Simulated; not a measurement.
**Geometry relaxation, with input and output: Ti$_{12}$Cl (part 1 of 3)**

System: Ti$_{12}$Cl (slab, 13 atoms in the cell).
Method: DFT PBE, scalar-relativistic, plane waves, PAW, PAW set soft_1, no spin polarisation.

The structure derives from an entry of the Crystallography Open Database. The input holds or restrains some coordinates. Forces given for the steps count only the free coordinates. Figures and captions count atoms from 1; the log counts them from 0 in places.

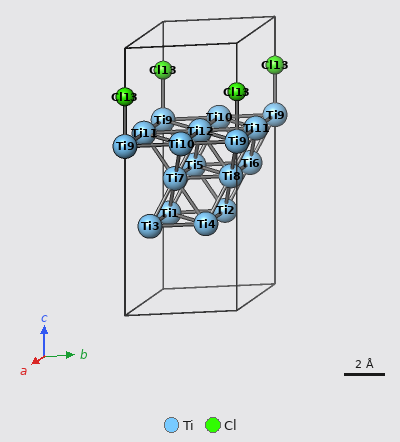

Figure 1. The structure as given in the input (ball-and-stick view of the cell of the calculation, with the vacuum cut short, seen slightly off an axis; atoms are numbered from 1 in the order of the input). An atom can appear more than once, as a periodic image. Near neighbours in the periodic cell (some may lie outside the picture): Ti has 9 Ti at 2.80 to 2.91 Å; Ti has 12 Ti at 2.80 to 2.91 Å; Ti has 1 Cl at 2.62 Å and 9 Ti at 2.80 to 2.91 Å; Cl has 1 Ti at 2.62 Å.

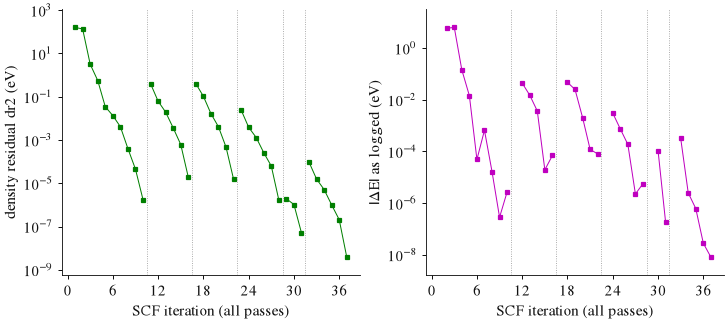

Figure 2. Convergence of the self-consistent field: density residual dr2 and size of the energy change against the SCF iteration. The dotted lines part the SCF passes of the relaxation: geometry steps, rejected trials and re-solves on a re-selected basis. The 6 passes take 3 to 10 iterations each, 37 in all.

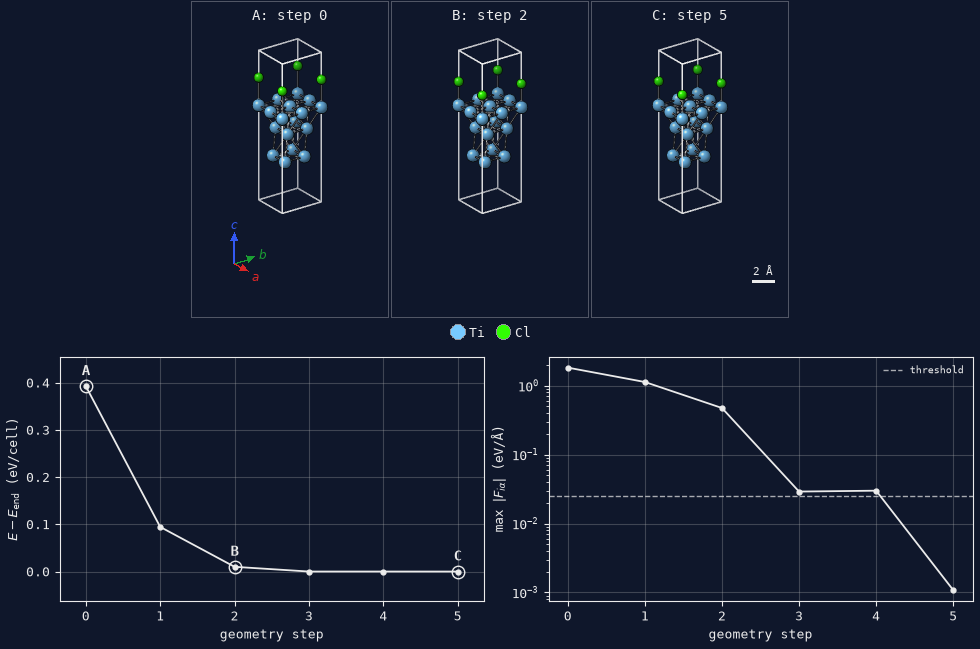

Figure 3. Frames of the restrained relaxation (ball-and-stick view of the cell of the calculation, with the vacuum cut short, seen slightly off an axis) above the curves, on which the letters mark them (the first geometry is step 0 here and step 1 in the log).

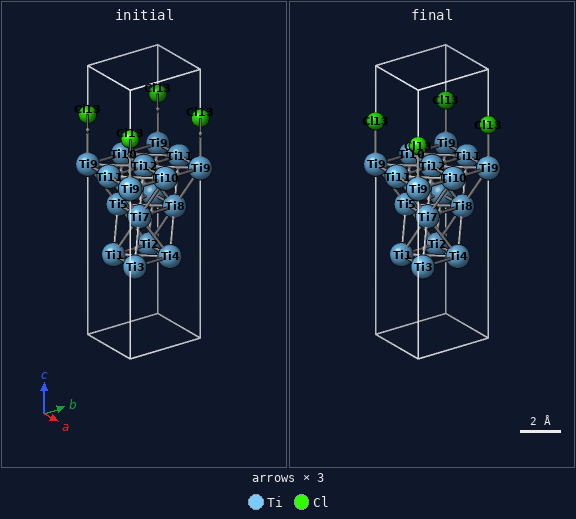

Figure 4. Before (left) and after (right) the restrained relaxation, at one scale (ball-and-stick view of the cell of the calculation, with the vacuum cut short, seen slightly off an axis). The white arrows give the displacements, magnified 3 times. The atom that moves furthest is Cl13 (0.35 Å). Ti stays in place. The cell doesn't change. Distances before and after: Ti9–Cl13 2.620 → 2.273 Å. After 5 geometry steps the energy has fallen by 0.393 eV per cell of the calculation. The largest force component goes from 1.8 to 0.0011 eV/Å. (Atoms are counted from 1 in the order of the input.)

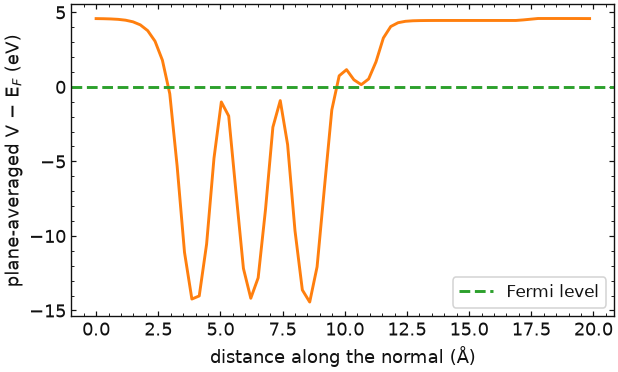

Figure 5. Plane average of the electrostatic potential energy of an electron across the cell, from the Fermi level. The vacuum level lies 4.45 eV above the Fermi level on the upper side and 4.58 eV on the lower.

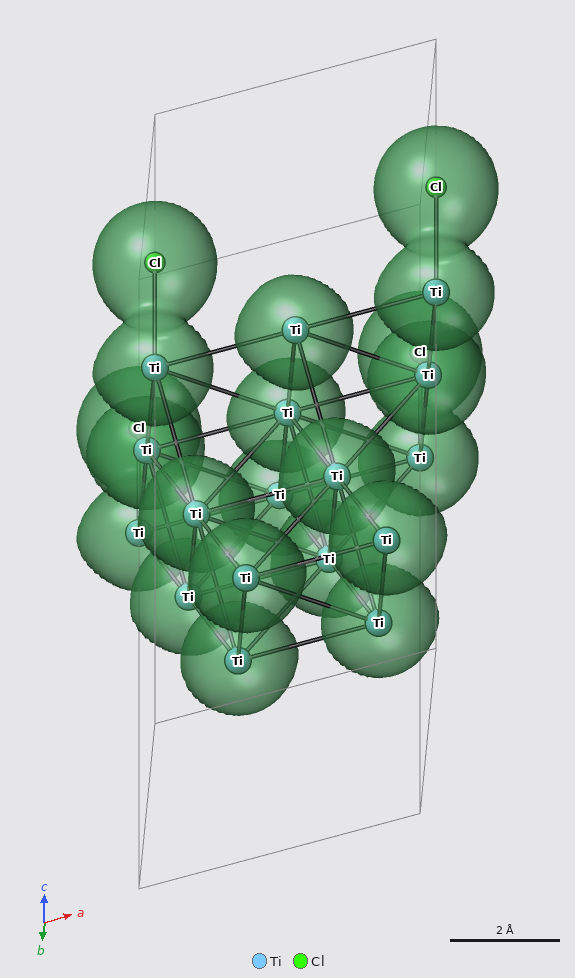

Figure 6. Isosurface of the valence pseudo-density at 0.3 e/Å³ (green), seen at an oblique angle. Sticks mark near contacts. At this value the density breaks into separate islands; it holds about 80 % of the electrons treated as valence (semicore included). It is pinched off along the Ti–Ti (2.80 Å) and Ti–Ti (2.91 Å) contacts. On the grid the lowest density along these lines, outside the cores, is 0.56 e/Å³ (Ti–Cl, 2.27 Å), 0.22 e/Å³ (Ti–Ti, 2.80 Å) and 0.19 e/Å³ (Ti–Ti, 2.91 Å). Core electrons are frozen (PAW), so the fields are smoothed inside the atomic spheres.

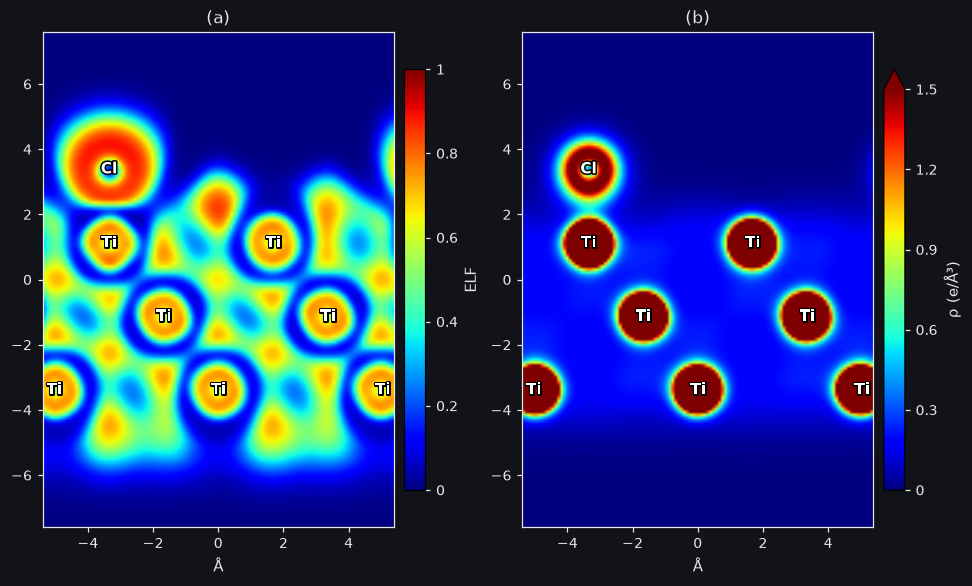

Figure 7. (a) electron localisation function; (b) valence electron density on the (110) plane of the calculation cell, a cut from vacuum to vacuum. The section cuts through Ti and Cl sites. Ti–Cl (2.27 Å): ρ at the midpoint is about 0.6 e/Å³; the ELF is about 0.40 at the midpoint; a polar contact without a shared pair, in a metal. Ti–Ti (2.80 Å): ρ at the midpoint is about 0.22 e/Å³; the ELF is about 0.25 at the midpoint (no shared electron pair). The density dies away to nearly zero in the vacuum. The strong features right at Ti lie inside the PAW spheres (semicore, d or f shells) and say nothing about bonding.

The input that produced these results follows, with the program's output.

Input file
```yaml
crystal:
  lattice:
    - [5.8150893858, 0.0, 0.0]
    - [-2.9075446929, 5.0360151334, 0.0]
    - [0.0, 0.0, 19.9935258367]
  atoms:
    - { symbol: Ti, position: [0.3333333333, 0.1666666667, 0.2000647626] }
    - { symbol: Ti, position: [0.3333333333, 0.6666666667, 0.2000647626] }
    - { symbol: Ti, position: [0.8333333333, 0.1666666667, 0.2000647626] }
    - { symbol: Ti, position: [0.8333333333, 0.6666666667, 0.2000647626] }
    - { symbol: Ti, position: [0.1666666667, 0.3333333333, 0.3124429305] }
    - { symbol: Ti, position: [0.1666666667, 0.8333333333, 0.3124429305] }
    - { symbol: Ti, position: [0.6666666667, 0.3333333333, 0.3124429305] }
    - { symbol: Ti, position: [0.6666666667, 0.8333333333, 0.3124429305] }
    - { symbol: Ti, position: [0.0, 0.0, 0.4248138075] }
    - { symbol: Ti, position: [0.0, 0.5, 0.4248138075] }
    - { symbol: Ti, position: [0.5, 0.0, 0.4248138075] }
    - { symbol: Ti, position: [0.5, 0.5, 0.4248138075] }
    - { symbol: Cl, position: [0.0, 0.0, 0.555856227] }
basis:
  ecutwfc: 420
kpoints:
  mp_grid: { grid: [6, 6, 1] }
hamiltonian:
  xc: pbe
  pseudopotentials: { kind: paw, paw: { folder: soft_1 } }
scf:
  occupations: { method: gaussian, width: 0.1 }
output:
  forces: true
  eigenvalues: true
  write_density: true
  write_potential: true
  elf: true
  volumetric_format: npy
relax:
  adjacent_minimum: "off"
  f_tol: 0.025
  max_steps: 16
  constraints:
    - { sites: [0, 1, 2, 3, 4, 5, 6, 7, 8, 9, 10, 11] }
    - { sites: [12], fix: xy }
efield:
  axis: 3
  dipole_correction: true
  ramp_width: 0.04
```

Launched with:
```bash
dft run input.yaml --threads 2 --pin off --max-ram 6144MiB --backend cpu --events-out ev --progress --plain --runs-dir out
```

Output
```
Engine: dft, aarch64-unknown-linux-gnu
Pseudopotentials: kind: paw
Pseudopotential: Ti, paw, valence charge 12, recommended cutoff 420 eV (normal), [file]
Pseudopotential: Cl, paw, valence charge 7, recommended cutoff 420 eV (normal), [file]
Functional definition: PBE
  parameter kappa = 0.804
  parameter beta = 0.06672455060314922
  exchange = pbe_x(kappa = kappa, mu = beta*pi^2/3)
  correlation = pbe_c(beta = beta)
Crystal: 13 atoms, lattice volume = 585.508 Å³
Basis set: ecut = 420 eV, 11479 PW (Γ), exchange–correlation on 80×80×270 points (8 copies of the dense FFT grid, shifted against one another)
Bands: 91, of which v1, the nominal top of the filled ones, is band 76 counted from 1 (75 counted from 0)
Symmetry: 6 space group operations
Space group: P3m1 (ITA 156), of the structure as read, at distance tolerance 8.4e-5 Å
k-points: 7 of 36 (time reversal used)
Non-local potential: Ti, projectors of the file, l = 0: 3, l = 1: 2, l = 2: 3, l = 3: 1
Non-local potential: Cl, projectors of the file, l = 0: 2, l = 1: 2, l = 2: 1
PAW form: soft (Blöchl's): semilocal exchange-correlation on the pseudo side does not see the compensation charge
PAW one-centre angular grid: Ti, 590 points (default); XC on 64 Gauss nodes
PAW one-centre angular grid: Cl, 110 points (default); XC on 64 Gauss nodes
Initial density: superposition of atomic densities (neutral atoms: chi_scale 0, normalization atom)
Initial wavefunctions: pseudopotential atomic-orbital guess
Functional: x = pbe(κ = 0.804, μ = 0.2195149727645171), c = pbe(β = 0.06672455060314922)
SCF iter   1: F=—  HF=-31082.443298 eV  |F-HF|=—  |Δ(HF+E_count)|=         —  Δρ=5.89e-2  dr2=1.60e2  ethr=3.10e-3  p=0.000 e·Å  D=1.64e-6 V/Å  ΔV_dip=-0.00 eV  dr2_dipole=5.57e-1  V_vac-E_F(+/−)=7.90/7.90 eV  ⟨swp⟩=10.6  Hψ=3066  notcnv=0
efield: sawtooth ramp at fractional position 0.8580 (placed from the atoms, in the widest stretch of the axis that holds none; the zero of the levels goes with the place), width 0.0400; the density the first Hamiltonian is built on has a dipole p = 0.000 e·Å; the dipole correction subtracts the counter field D = 1.64e-6 V/Å, which shifts the + side's vacuum level by -0.00 eV against the − side's; the planar-averaged density in the ramp window peaks in size at 6.4e-6 e/Å³
preconditioner: auto → LDOS  [metal: Δε(μ)=0.004 eV  Ē_g=3.137 eV  σ=0.100 eV  W_gap=0.02  n_scr=84 (ndim 8)  ℏωp=11.4 eV  f_vac=0.510  D(μ)=15.78/eV (n_scr^D=98)  β→1.0]
SCF iter   2: F=—  HF=-31076.618121 eV  |F-HF|=—  |Δ(HF+E_count)|=    5.83e0  Δρ=5.24e-2  dr2=1.36e2  ethr=3.10e-3  p=-0.150 e·Å  D=-4.62e-2 V/Å  ΔV_dip=0.92 eV  dr2_dipole=4.11e0  V_vac-E_F(+/−)=4.05/3.13 eV  ⟨swp⟩=6.4  Hψ=2026  notcnv=0  defer=13
SCF iter   3: F=—  HF=-31070.325286 eV  |F-HF|=—  |Δ(HF+E_count)|=    6.29e0  Δρ=8.83e-3  dr2=3.20e0  ethr=3.10e-3  p=-0.114 e·Å  D=-3.52e-2 V/Å  ΔV_dip=0.70 eV  dr2_dipole=3.23e-1  V_vac-E_F(+/−)=5.96/5.26 eV  ⟨swp⟩=5.0  Hψ=1624  notcnv=0  defer=23
SCF iter   4: F=—  HF=-31070.182352 eV  |F-HF|=—  |Δ(HF+E_count)|=   1.43e-1  Δρ=3.47e-3  dr2=5.62e-1  ethr=2.12e-3  p=-0.140 e·Å  D=-4.31e-2 V/Å  ΔV_dip=0.86 eV  dr2_dipole=8.09e-2  V_vac-E_F(+/−)=5.77/4.90 eV  ⟨swp⟩=2.0  Hψ=824  notcnv=0  defer=27
SCF iter   5: F=—  HF=-31070.167969 eV  |F-HF|=—  |Δ(HF+E_count)|=   1.44e-2  Δρ=1.80e-3  dr2=3.47e-2  ethr=3.72e-4  p=-0.139 e·Å  D=-4.30e-2 V/Å  ΔV_dip=0.86 eV  dr2_dipole=1.97e-3  V_vac-E_F(+/−)=5.52/4.66 eV  ⟨swp⟩=2.6  Hψ=880  notcnv=0  defer=29
SCF iter   6: F=—  HF=-31070.167921 eV  |F-HF|=—  |Δ(HF+E_count)|=   4.88e-5  Δρ=6.92e-4  dr2=1.34e-2  ethr=2.30e-5  p=-0.145 e·Å  D=-4.48e-2 V/Å  ΔV_dip=0.90 eV  dr2_dipole=3.60e-3  V_vac-E_F(+/−)=5.51/4.62 eV  ⟨swp⟩=3.0  Hψ=1012  notcnv=0  defer=29
SCF iter   7: F=—  HF=-31070.168580 eV  |F-HF|=—  |Δ(HF+E_count)|=   6.59e-4  Δρ=3.76e-4  dr2=4.12e-3  ethr=8.89e-6  p=-0.145 e·Å  D=-4.48e-2 V/Å  ΔV_dip=0.90 eV  dr2_dipole=3.87e-4  V_vac-E_F(+/−)=5.48/4.59 eV  ⟨swp⟩=2.0  Hψ=773  notcnv=0  defer=29
SCF iter   8: F=—  HF=-31070.168596 eV  |F-HF|=—  |Δ(HF+E_count)|=   1.66e-5  Δρ=1.12e-4  dr2=4.00e-4  ethr=2.73e-6  p=-0.146 e·Å  D=-4.51e-2 V/Å  ΔV_dip=0.90 eV  dr2_dipole=1.31e-6  V_vac-E_F(+/−)=5.48/4.58 eV  ⟨swp⟩=2.0  Hψ=719  notcnv=0  defer=29
SCF iter   9: F=—  HF=-31070.168596 eV  |F-HF|=—  |Δ(HF+E_count)|=   2.83e-7  Δρ=3.58e-5  dr2=4.51e-5  ethr=2.65e-7  p=-0.146 e·Å  D=-4.50e-2 V/Å  ΔV_dip=0.90 eV  dr2_dipole=2.17e-7  V_vac-E_F(+/−)=5.48/4.58 eV  ⟨swp⟩=2.6  Hψ=814  notcnv=0  defer=29
SCF iter  10: F=-31070.168599 eV  HF=-31070.168599 eV  |F-HF|=3.33e-8  |Δ(HF+E_count)|=   2.71e-6  Δρ=1.39e-5  dr2=1.76e-6  ethr=1.03e-8  p=-0.146 e·Å  D=-4.51e-2 V/Å  ΔV_dip=0.90 eV  dr2_dipole=3.83e-11  V_vac-E_F(+/−)=5.48/4.58 eV  ⟨swp⟩=47.0  Hψ=7801  notcnv=0
the search or the solves at the SCF's close seem to have found levels that the self-consistency loop had missed (the run counts 1). By its estimate they hold under 1e-12 electrons; where the run keeps them, the occupations were computed again with them
WARN: efield: at this solve's end the planar-averaged density reaches 1.62e-5 e/Å³ inside the ramp window [0.8079, 0.9480] (bound 1e-5 e/Å³); the window's nearer edge stands 5.04 Å from this solve's nearest atom along the axis. Its work functions, free energy, forces, stress, dipole, levels and responses can be off, and this figure does not tell by how much. A short vacuum, a low `basis.ecutwfc` or `basis.ecutrho_ratio` and negative occupations (`scf.occupations.method`) can put density there. See the manual's quickstart, § The vacuum guard
SCF 1 converged in 10 iterations: F = -31070.168599 eV  dr2 = 1.76e-6
  greatest PAW one-centre occupation: 0.999 electrons in one spin orbital (limit 2), on the Ti atom at site 3 (counted from 0), in its partial waves of l = 0
relax step   1: F+E_penalty+E_count = -31070.16859862 eV  Δ(F+E_penalty+E_count) = +0.000e0 eV  max|allowed force component| = 1.830e0 eV/Å  Δτ_max = 0.0000 Å  (10 SCF iters, dr2 threshold 1.56e-5 eV, accepted)
Initial density: handed on by an earlier stage of this run
Initial wavefunctions: those handed on with the density
iter 1 solved again at ethr=2.72e-4 eV; its pass at ethr=3.10e-3 eV (dr2=4.10e-1 eV) is discarded
```

Time and hardware: a run of the PBE relaxation behind this (13 atoms in its input) took 58 s on 2 threads of Intel Xeon 6975P-C (Granite Rapids), with a peak memory of 1.1 GiB. The host was shared, so the time is rough. The program was a development build.
